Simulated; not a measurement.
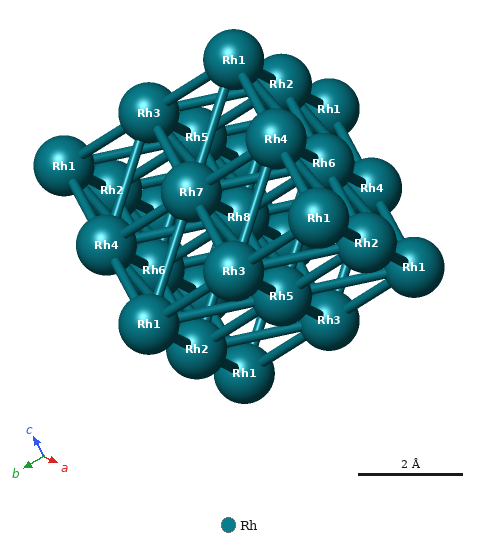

The structure as given in the input (ball-and-stick view of the cell of the calculation, seen at an oblique angle; atoms are numbered from 1 in the order of the input). An atom can appear more than once, as a periodic image. Near neighbours in the periodic cell (some may lie outside the picture): Rh has 12 Rh at 2.69 Å.

**Run report: Rh, single-point calculation**

- system: Rh (Fm-3m, 8 atoms in the cell)
- method: DFT r2SCAN, scalar-relativistic, plane waves, PAW, no spin polarisation

The structure derives from an entry of the Crystallography Open Database. It belongs to a series of runs on one base structure; here: the relaxed cell repeated 8 times. Figures and captions count atoms from 1; the log counts them from 0 in places.

### Input
```yaml
crystal:
  lattice:
    - [-3.7999026124, 3.7999026124, 0.0]
    - [-3.7999026124, 0.0, 3.7999026124]
    - [0.0, 3.7999026124, 3.7999026124]
  atoms:
    - { symbol: Rh, position: [0.0, 0.0, 0.0] }
    - { symbol: Rh, position: [0.5, 0.0, 0.0] }
    - { symbol: Rh, position: [0.0, 0.5, 0.0] }
    - { symbol: Rh, position: [0.0, 0.0, 0.5] }
    - { symbol: Rh, position: [0.5, 0.5, 0.0] }
    - { symbol: Rh, position: [0.5, 0.0, 0.5] }
    - { symbol: Rh, position: [0.0, 0.5, 0.5] }
    - { symbol: Rh, position: [0.5, 0.5, 0.5] }
basis:
  ecutwfc: 500
kpoints:
  mp_grid: { grid: [14, 14, 14] }
hamiltonian:
  xc: r2scan
scf:
  occupations: { method: gaussian, width: 0.15 }
output:
  forces: true
  stress: true
  eigenvalues: true
```

Command:
```bash
dft run input.yaml --threads 1 --pin off --max-ram 2560MiB --backend cpu --events-out ev --progress --plain --runs-dir out
```

### The program's output
```
Engine: dft, x86_64-unknown-linux-gnu
Pseudopotentials: kind: paw
Pseudopotential: Rh, paw, valence charge 17, recommended cutoff 500 eV (meta_gga), Rh.paw
Functional definition: r2SCAN
  parameter k0 = 0.174
  parameter k1 = 0.065
  parameter a1 = 4.9479
  exchange = r2scan_x(k0 = k0, k1 = k1, a1 = a1)
  correlation = r2scan_c
Crystal: 8 atoms, lattice volume = 109.736 Å³
Basis set: ecut = 500 eV, 2733 PW (Γ), exchange–correlation on 160×160×160 points (64 copies of the dense FFT grid, shifted against one another)
Bands: 82, of which v1, the nominal top of the filled ones, is band 68 counted from 1 (67 counted from 0)
Symmetry: 384 space group operations
Space group: Fm-3m (ITA 225), of the structure as read, at distance tolerance 4.8e-5 Å
k-points: 104 of 2744
Non-local potential: Rh, projectors of the file, l = 0: 3, l = 1: 2, l = 2: 2, l = 3: 1
PAW form: soft (Blöchl's): semilocal exchange-correlation on the pseudo side does not see the compensation charge
PAW frozen core: Rh, regenerated for the run's functional (the file was generated under x = pbe(κ = 0.804, μ = 0.2195149727645171), c = pbe(β = 0.06672455060314922))
PAW one-centre angular grid: Rh, 590 points (default); XC on 160 Gauss nodes
Initial density: superposition of atomic densities (neutral atoms: chi_scale 0, normalization atom), corrected by the library's trained network
Initial wavefunctions: pseudopotential atomic-orbital guess
Functional: x = r2scan, c = r2scan; τ floored in thin density (d = 2e-4 eV/Å³)
SCF iter   1: F=—  HF=-51322.149779 eV  |F-HF|=—  |Δ(HF+E_count)|=         —  Δρ=1.02e-2  dr2=3.18e-2  dr2_τ=7.89e-2  ethr=1.77e-3  ⟨swp⟩=5.0  Hψ=28382  notcnv=0  defer=36
preconditioner: auto → Kerker (q_TF=auto, 2.828 Å⁻¹)  [metal: Δε(μ)=0.002 eV  Ē_g=6.801 eV  σ=0.150 eV  W_gap=0.01  n_scr=50 (ndim 8)  ℏωp=30.1 eV  f_vac=0.000  D(μ)=10.12/eV (n_scr^D=136)]
SCF iter   2: F=—  HF=-51322.240166 eV  |F-HF|=—  |Δ(HF+E_count)|=   9.04e-2  Δρ=6.49e-3  dr2=1.68e-2  dr2_τ=1.98e-3  ethr=2.34e-5  ⟨swp⟩=2.0  Hψ=13592  notcnv=0  defer=45
SCF iter   3: F=—  HF=-51322.243155 eV  |F-HF|=—  |Δ(HF+E_count)|=   2.99e-3  Δρ=7.39e-4  dr2=2.40e-4  dr2_τ=2.66e-4  ethr=1.23e-5  ⟨swp⟩=2.7  Hψ=15695  notcnv=0  defer=45
SCF iter   4: F=—  HF=-51322.243444 eV  |F-HF|=—  |Δ(HF+E_count)|=   2.89e-4  Δρ=3.03e-4  dr2=4.92e-5  dr2_τ=9.70e-6  ethr=1.76e-7  ⟨swp⟩=2.5  Hψ=14720  notcnv=0  defer=45
SCF iter   5: F=—  HF=-51322.243460 eV  |F-HF|=—  |Δ(HF+E_count)|=   1.67e-5  Δρ=1.26e-4  dr2=1.35e-5  dr2_τ=5.45e-7  ethr=3.62e-8  ⟨swp⟩=2.0  Hψ=11560  notcnv=0  defer=45
SCF iter   6: F=—  HF=-51322.243483 eV  |F-HF|=—  |Δ(HF+E_count)|=   2.27e-5  Δρ=7.28e-5  dr2=3.57e-6  dr2_τ=1.68e-7  ethr=9.90e-9  ⟨swp⟩=2.0  Hψ=11884  notcnv=0  defer=45
SCF iter   7: F=-51322.243489 eV  HF=-51322.243489 eV  |F-HF|=6.87e-8  |Δ(HF+E_count)|=   6.14e-6  Δρ=8.95e-6  dr2=5.23e-8  dr2_τ=4.60e-9  ethr=7.35e-11  ⟨swp⟩=7.6  Hψ=37671  notcnv=0
SCF 1 converged in 7 iterations: F = -51322.243489 eV  dr2 = 5.23e-8
  greatest PAW one-centre occupation: 1.000 electrons in one spin orbital (limit 2), on the Rh atom at site 7 (counted from 0), in its partial waves of l = 0
SCF converged after 7 iterations
Free energy (F): -51322.243489 eV
Harris-Foulkes:  -51322.243489 eV  (|F-HF|=6.87e-8)
Internal energy: -51322.129925 eV  (E = F + TS)
E sigma→0 (E₀):  -51322.186707 eV
Entropy (-TS):   -0.113564 eV (-14.195 meV/atom)
Fermi energy:    22.270213 eV
--- Per-component energies (eV) ---
  E_band       = -811.708916
  E_kinetic    = 4585.960151
  E_local      = -12490.426363  (includes V_loc(G=0)·N_el)
  E_nonlocal   = 2842.788466
  E_hartree    = 4395.571918
  E_xc         = -1734.779618
  E_vxc        = -2513.458188  (∫ρ·V_xc dr)
  E_paw        = -28833.678525  (= ΣΔE_a)
  E_vpaw       = -2197.759255  (= ΣTr[D̂ρ^β])
  E_aug_tail   = 0.005568  (compensation charges beyond the density's cutoff)
  E_vtau       = 170.024983  (kinetic-family band-sum trace: ∫τ·v_τ [+ j·A + Jᵃ·Aᵃ] dr)
  E_ewald      = -20084.611848
  E_core_change = -2.959675  (= ΣΔE_core)
  E_smearing   = -0.113564  (= −TS)
  E_closure    = 0.000000  (closes the sum)
  Σ components = -51322.243489   (vs F -51322.243489, Δ=0.00e0)
--- Forces (eV/Å), atoms counted from 1 ---
  atom   1  Rh    -0.00000000    -0.00000000     0.00000000
  atom   2  Rh    -0.00000000    -0.00000000    -0.00000000
  atom   3  Rh    -0.00000000    -0.00000000     0.00000000
  atom   4  Rh    -0.00000000    -0.00000000     0.00000000
  atom   5  Rh    -0.00000000    -0.00000000    -0.00000000
  atom   6  Rh    -0.00000000    -0.00000000    -0.00000000
  atom   7  Rh    -0.00000000    -0.00000000     0.00000000
  atom   8  Rh    -0.00000000    -0.00000000    -0.00000000
  max |Σ_I F_I| component: 6.81e-28 eV/Å
--- Stress (GPa, compression-positive) ---
        0.082516       0.000000      -0.000000
       -0.000000       0.082516       0.000000
        0.000000      -0.000000       0.082516
  P = ⅓ Tr σ = 0.0825 GPa (0.825 kbar)
--- Band table (eV; the first three rows and the last of 104) ---
  k-point 0: bands = ["-58.8757", "-58.7514", "-58.7514", "-58.7514", "-58.7514", "-58.7107", "-58.7107", "-58.7107", "-26.2925", "-26.2925", "-26.2925", "-26.2925", "-26.2466", "-26.2466", "-26.2466", "-25.7963", "-25.7963", "-25.7963", "-25.7963", "-25.7963", "-25.7963", "-25.6178", "-25.6178", "-25.6178", "-25.6178", "-25.6178", "-25.6178", "-25.6178", "-25.6178", "-25.5101", "-25.5101", "-25.5101", "14.1068", "15.7145", "15.7145", "15.7145", "15.9337", "15.9337", "15.9337", "15.9337", "16.0888", "16.0888", "16.0888", "18.9777", "18.9777", "18.9777", "18.9777", "18.9777", "18.9777", "18.9777", "18.9777", "19.0935", "19.0935", "19.0935", "21.1948", "21.1948", "22.7846", "22.7846", "22.7846", "22.8611", "22.8611", "22.8611", "22.8611", "22.8611", "22.8611", "22.8611", "22.8611", "23.1842", "23.1842", "23.1842", "23.1842", "23.3229", "23.3229", "23.3229", "23.3229", "23.3229", "23.3229", "25.7736", "25.7736", "25.7736", "31.4030", "31.4030"]
  k-point 1: bands = ["-58.8742", "-58.7529", "-58.7509", "-58.7509", "-58.7509", "-58.7112", "-58.7112", "-58.7112", "-26.2883", "-26.2883", "-26.2883", "-26.2830", "-26.2417", "-26.2417", "-26.2417", "-25.7999", "-25.7999", "-25.7999", "-25.7941", "-25.7941", "-25.7941", "-25.6240", "-25.6240", "-25.6240", "-25.6201", "-25.6201", "-25.6201", "-25.6165", "-25.6165", "-25.5203", "-25.5115", "-25.5115", "14.1609", "15.7497", "15.7497", "15.7497", "15.9476", "15.9745", "15.9745", "15.9745", "16.1203", "16.1203", "16.1203", "18.9415", "18.9415", "18.9415", "18.9923", "18.9923", "19.0156", "19.0156", "19.0156", "19.0689", "19.1150", "19.1150", "21.1827", "21.1827", "22.2771", "22.2771", "22.2771", "22.7413", "22.7413", "22.7413", "22.8143", "22.8143", "22.8640", "22.8640", "22.8640", "22.9700", "23.1097", "23.1097", "23.1097", "23.2903", "23.2903", "23.2903", "23.7646", "23.7646", "23.7646", "25.9211", "25.9211", "25.9211", "31.4226", "31.4226"]
  k-point 2: bands = ["-58.8696", "-58.7576", "-58.7494", "-58.7494", "-58.7494", "-58.7127", "-58.7127", "-58.7127", "-26.2760", "-26.2760", "-26.2760", "-26.2550", "-26.2278", "-26.2278", "-26.2278", "-25.8098", "-25.8098", "-25.8098", "-25.7876", "-25.7876", "-25.7876", "-25.6421", "-25.6421", "-25.6421", "-25.6268", "-25.6268", "-25.6268", "-25.6126", "-25.6126", "-25.5502", "-25.5155", "-25.5155", "14.3206", "15.8511", "15.8511", "15.8511", "15.9866", "16.0927", "16.0927", "16.0927", "16.2167", "16.2167", "16.2167", "18.8380", "18.8380", "18.8380", "19.0004", "19.0352", "19.0352", "19.1286", "19.1286", "19.1286", "19.1762", "19.1762", "21.1503", "21.1503", "21.5712", "21.5712", "21.5712", "22.4068", "22.5945", "22.5945", "22.5945", "22.5953", "22.5953", "22.5953", "22.6792", "22.6792", "22.8728", "22.8728", "22.8728", "23.2185", "23.2185", "23.2185", "24.4589", "24.4589", "24.4589", "26.2410", "26.2410", "26.2410", "31.4847", "31.4847"]
  k-point 103: bands = ["-58.7842", "-58.7842", "-58.7776", "-58.7776", "-58.7259", "-58.7259", "-58.7193", "-58.7193", "-26.0791", "-26.0791", "-26.0653", "-26.0653", "-25.9926", "-25.9926", "-25.9848", "-25.9848", "-25.9579", "-25.9579", "-25.9559", "-25.9559", "-25.7344", "-25.7344", "-25.7251", "-25.7251", "-25.6989", "-25.6989", "-25.6954", "-25.6954", "-25.6198", "-25.6198", "-25.6083", "-25.6083", "16.9508", "16.9508", "17.2411", "17.2411", "17.4091", "17.4091", "17.6049", "17.6049", "17.6405", "17.6405", "17.7934", "17.7934", "18.1617", "18.1617", "18.1781", "18.1781", "18.3702", "18.3702", "18.3791", "18.3791", "18.9506", "18.9506", "19.2299", "19.2299", "20.7756", "20.7756", "20.7939", "20.7939", "20.8186", "20.8186", "20.8486", "20.8486", "20.9601", "20.9601", "21.0482", "21.0482", "22.2075", "22.2075", "22.6187", "22.6187", "22.8223", "22.8223", "23.4426", "23.4426", "28.1649", "28.1649", "29.2722", "29.2722", "33.5853", "33.5853"]
```

### Key numbers

| quantity | value |
| --- | --- |
| outcome | converged |
| space group (tolerance 0.01 Å) | Fm-3m (225) |
| electrons treated | 136 |
| free energy | −51322.2435 eV |
| Fermi energy | 22.270 eV |
| gap on the k-point mesh | none (metallic) |
| pressure | 0.08 GPa |
| largest force (length of the vector) | under 0.001 eV/Å |
| hardware | 1 thread of Intel Xeon @ 2.50GHz (Skylake/Cascade Lake), 189 GiB of memory available, shared host |
| wall time | 2.5 min |
| peak memory | 1.1 GiB |
